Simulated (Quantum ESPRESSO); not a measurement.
# Atoms in LaCuSb₂

LaCuSb₂, tetragonal, space group P4/nmm (No. 129); a = 4.379 Å and c = 10.508 Å. The picture shows the structure after relaxing cell and atoms with PBE in Quantum ESPRESSO.

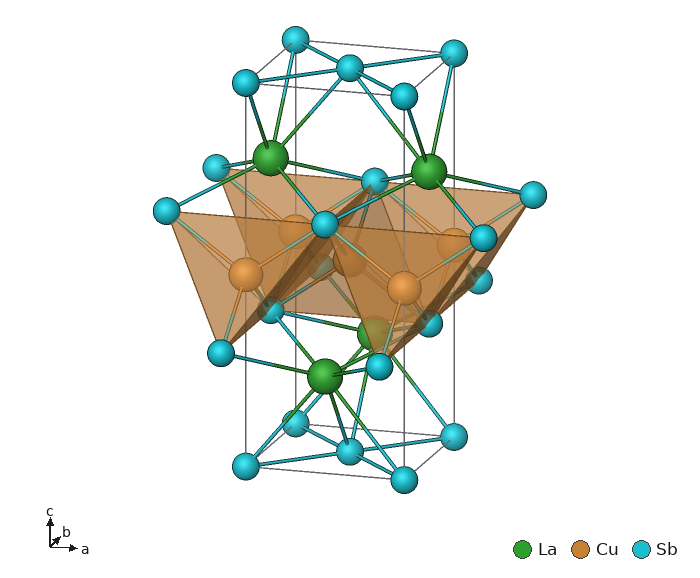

The Cu atoms sit inside the shaded polyhedra. The frame is the conventional cell. Atoms beyond the cell are drawn where they complete the neighbours of those inside.

Around each La lie eight Sb, four at 3.27 Å and four at 3.44 Å. Each Cu has four Sb neighbours, 2.69 Å away, at the corners of a regular tetrahedron. The CuSb₄ tetrahedra share edges and corners with one another. Taken together, the bonds run through the whole crystal in three dimensions.

The conventional cell holds 2 formula units in 201.5 Å³, which makes a density of 7.35 g/cm³.

Cost of the run (Quantum ESPRESSO's pw.x, cell relaxation, PBE, LaCuSb2, 8 atoms, k-mesh 6×6×2, cutoff 612.3 eV): 14 min of wall time on 8 MPI ranks of Arm Neoverse V2, shared host.

[This study's Quantum ESPRESSO runs used version 7.5.]
